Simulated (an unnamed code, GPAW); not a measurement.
# Accuracy in the optics of NaNiCl3 (model structure), part 2 of 2

Aim: to see which settings the spectrum of NaNiCl3 (model structure) depends on. The cell was made here by substitution or stacking, whether or not such a phase is known. It was built so: All F replaced by Cl and K replaced by Na in the Pm-3m structure of KNiF3. The cell is first relaxed with the unnamed code.

GPAW 26.7.0; DFT, RPBE, plane-wave PAW (GPAW data sets), scalar-relativistic, RPA, optical limit.

So far. Step 3 (Ground state): There are states at the Fermi level within the smearing, so the occupations stay smeared and the carriers get a Drude term.

## (8) A changed input

In this try the input is made faulty on purpose, to show what that does.

df.py

```python
from gpaw.response.df import DielectricFunction

df = DielectricFunction('full.gpw', frequencies={'type': 'nonlinear', 'domega0': 0.03, 'omega2': 8},
                        ecut=50,
                        eta=0.005,
                        nbands=60,
                        rate=0.1,
                        txt='df.txt')
for direction in ['x']:
    df.get_dielectric_function(xc='RPA', direction=direction, filename=f'df_{direction}.csv')
```

Command:

```sh
$ OMP_NUM_THREADS=1 python df.py
```

The log of the run:

```text
Using integrator: PointIntegrator
NonLinearFrequencyDescriptor(from 0.000 to 90.926 eV, 532 points)
Nonperiodic BCs:  [False False False]
Using integrator: PointIntegrator
NonLinearFrequencyDescriptor(from 0.000 to 90.926 eV, 532 points)
Nonperiodic BCs:  [False False False]
Using integrator: PointIntegrator

Calculating chi0 body with:
    Ground state adapter containing:
    Number of spins: 2
    Number of kpoints: 512
    Number of irreducible kpoints: 35
    Number of completely occupied states: 18
    Number of partially occupied states: 23

    Linear response parametrization:
    q_c: [0.0, 0.0, 0.0]
    Number of frequency points: 532
    Planewave cutoff: 50.0
    Number of bands: 60
    Number of planewaves: 81
    Broadening (eta): 0.005

Integrating chi0 body.

Symmetries of q_c:
    Direct symmetries (Uq -> q): 48
    Indirect symmetries (TUq -> q): 0
In total 48 allowed symmetries.

35 groups of equivalent kpoints. 93.1640625% reduction.

Integral kind: spectral function

Calculating chi0 optical extensions with:
    Ground state adapter containing:
    Number of spins: 2
    Number of kpoints: 512
    Number of irreducible kpoints: 35
    Number of completely occupied states: 18
    Number of partially occupied states: 23

    Linear response parametrization:
    Number of frequency points: 532
    Planewave cutoff: 50.0
    Number of bands: 60
    Number of planewaves: 81
    Broadening (eta): 0.005
Integrating chi0 head and wings.

Symmetries of q_c:
    Direct symmetries (Uq -> q): 48
    Indirect symmetries (TUq -> q): 0
In total 48 allowed symmetries.

35 groups of equivalent kpoints. 93.1640625% reduction.

Integral kind: spectral function wings

Calculating drude chi0 with:
    Number of frequency points:532
    Plasma frequency decay rate: 0.1 eV

    Ground state adapter containing:
    Number of spins: 2
    Number of kpoints: 512
    Number of irreducible kpoints: 35
    Number of completely occupied states: 18
    Number of partially occupied states: 23

Symmetries of q_c:
    Direct symmetries (Uq -> q): 48
    Indirect symmetries (TUq -> q): 0
In total 48 allowed symmetries.

35 groups of equivalent kpoints. 93.1640625% reduction.

Integral kind: intraband
Plasma frequency:
[[2.4-0.j 0. +0.j 0. +0.j]
 [0. +0.j 2.4-0.j 0. +0.j]
 [0. +0.j 0. +0.j 2.4-0.j]]
```

The run finished. A setting was moved off its sound value on purpose, so it serves as a test and not as the result.

The fault put into the input: a broadening far under the mesh's level spacing.

The cure is to go back to the base run's input.

The Im ε has structure finer than the step of the table below, so its rows give means over 1 eV, whole bins alone (the curve runs from 0.305 to 23.7 eV). Peaks (eV: height): sound run 4.0: 1.72, 4.5: 1.85, 5.8: 1.71, 9.0: 2.55, 10.5: 2.83; this run 0.5: 29.6, 0.6: 26.7.

The runs together. Im ε against photon energy; means over each step:

| photon energy (eV) | sound run | this run |
| --- | --- | --- |
| 1 | 4.81 | 5.09 |
| 2 | 1.35 | 1.44 |
| 3 | 0.616 | 0.502 |
| 4 | 1.23 | 1.28 |
| 5 | 1.36 | 1.40 |
| 6 | 1.37 | 1.38 |
| 7 | 1.19 | 1.14 |
| 8 | 1.71 | 1.70 |
| 9 | 2.39 | 2.46 |
| 10 | 2.55 | 2.63 |
| 11 | 2.33 | 2.38 |
| 12 | 1.75 | 1.75 |
| 13 | 1.52 | 1.53 |
| 14 | 1.12 | 1.09 |
| 15 | 1.06 | 1.05 |
| 16 | 1.16 | 1.19 |
| 17 | 0.926 | 0.908 |
| 18 | 0.847 | 0.857 |
| 19 | 0.615 | 0.608 |
| 20 | 0.520 | 0.506 |
| 21 | 0.548 | 0.558 |
| 22 | 0.497 | 0.493 |
| 23 | 0.440 | 0.433 |

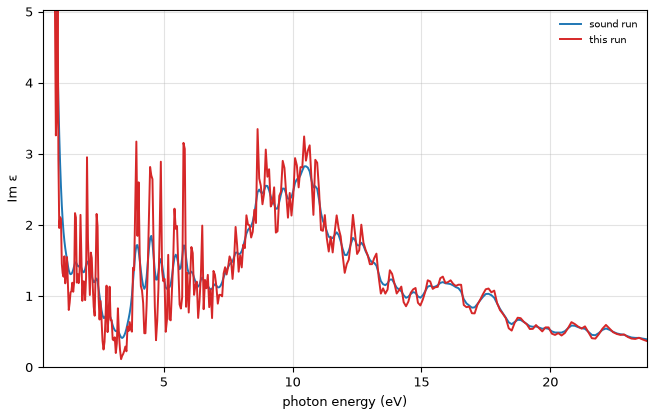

Im ε, plotted against photon energy.

## (9) Tetrahedron sum

Another way to do the sum over the zone.

df.py, as its differences from that of step 8:

```diff
@@ -4,4 +4,5 @@
                         ecut=50,
-                        eta=0.005,
+                        eta=0.1,
                         nbands=60,
+                        integrationmode='tetrahedron integration',
                         rate=0.1,
```

Command:

```sh
$ OMP_NUM_THREADS=1 python df.py
```

The log of the run:

```text
Using integrator: TetrahedronIntegrator
NonLinearFrequencyDescriptor(from 0.000 to 90.926 eV, 532 points)
Nonperiodic BCs:  [False False False]
Using integrator: TetrahedronIntegrator
NonLinearFrequencyDescriptor(from 0.000 to 90.926 eV, 532 points)
Nonperiodic BCs:  [False False False]
Using integrator: TetrahedronIntegrator

Calculating chi0 body with:
    Ground state adapter containing:
    Number of spins: 2
    Number of kpoints: 512
    Number of irreducible kpoints: 35
    Number of completely occupied states: 18
    Number of partially occupied states: 23

[...]
In total 48 allowed symmetries.

35 groups of equivalent kpoints. 93.1640625% reduction.

Calculating drude chi0 with:
    Number of frequency points:532
    Plasma frequency decay rate: 0.1 eV

    Ground state adapter containing:
    Number of spins: 2
    Number of kpoints: 512
    Number of irreducible kpoints: 35
    Number of completely occupied states: 18
    Number of partially occupied states: 23

Symmetries of q_c:
    Direct symmetries (Uq -> q): 48
    Indirect symmetries (TUq -> q): 0
In total 48 allowed symmetries.

35 groups of equivalent kpoints. 93.1640625% reduction.

Plasma frequency:
[[2.75+0.j 0.  -0.j 0.  +0.j]
 [0.  +0.j 2.75+0.j 0.  +0.j]
 [0.  +0.j 0.  +0.j 2.75+0.j]]
```

The tetrahedron sum gives smoother curves; where it departs from the point sum, at least one of the two isn't converged on this mesh.

The Im ε has structure finer than the step of the table below, so its rows give means over 1 eV, whole bins alone (the curve runs from 0.305 to 23.7 eV). Peaks (eV: height): base run 4.0: 1.72, 4.5: 1.85, 5.8: 1.71, 9.0: 2.55, 10.5: 2.83; tetrahedron sum 4.0: 1.53, 4.5: 1.60, 5.8: 1.57, 10.5: 2.74.

The runs together. Table of Im ε by photon energy; means over each step:

| photon energy (eV) | base run | tetrahedron sum |
| --- | --- | --- |
| 1 | 4.81 | 5.51 |
| 2 | 1.35 | 1.40 |
| 3 | 0.616 | 0.637 |
| 4 | 1.23 | 1.22 |
| 5 | 1.36 | 1.34 |
| 6 | 1.37 | 1.40 |
| 7 | 1.19 | 1.17 |
| 8 | 1.71 | 1.74 |
| 9 | 2.39 | 2.41 |
| 10 | 2.55 | 2.56 |
| 11 | 2.33 | 2.34 |
| 12 | 1.75 | 1.72 |
| 13 | 1.52 | 1.55 |
| 14 | 1.12 | 1.10 |
| 15 | 1.06 | 1.07 |
| 16 | 1.16 | 1.16 |
| 17 | 0.926 | 0.928 |
| 18 | 0.847 | 0.856 |
| 19 | 0.615 | 0.615 |
| 20 | 0.520 | 0.524 |
| 21 | 0.548 | 0.539 |
| 22 | 0.497 | 0.499 |
| 23 | 0.440 | 0.434 |

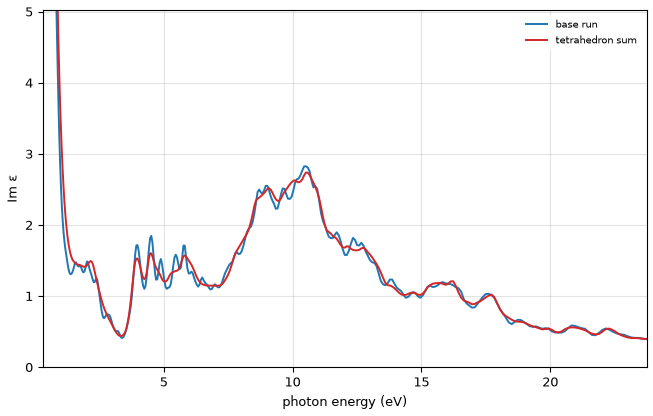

Im ε, plotted against photon energy.

## (10) Results

What this shows: The carriers' damping of 0.1 eV is typed, not computed; it shapes the response at the lowest energies. The magnetic state comes from one start and need not be the lowest. The curves end at 24 eV, about where the summed bands run out. In this version of GPAW the matrix elements of the optical limit are incomplete, which can lower ε − 1 by up to a tenth where first-row anions or d states rule, and shift it by more in d metals. GPAW's carrier term has the form −ωp²/(ω + i·rate)², which damps like twice the rate and fails at low energy, so the curves leave the lowest energies out. In the base run the sum runs over mesh points 0.16 Å⁻¹ apart with no interpolation, so peaks are partly noise of the mesh, and the Drude plasma energy, a sum over the Fermi surface, isn't converged.

[Machine, clock and banner lines and Python warnings are left out of the logs.]

[Logs are printed without paths, hosts, clocks, repeated set-up lines and the standing remarks that a program may print on its own settings, such as how far it seeks lower states.]

[Hosts, paths, dates, database ids (printed as entryN), source tags and the programs' standing remarks are cut or masked in the printed files.]
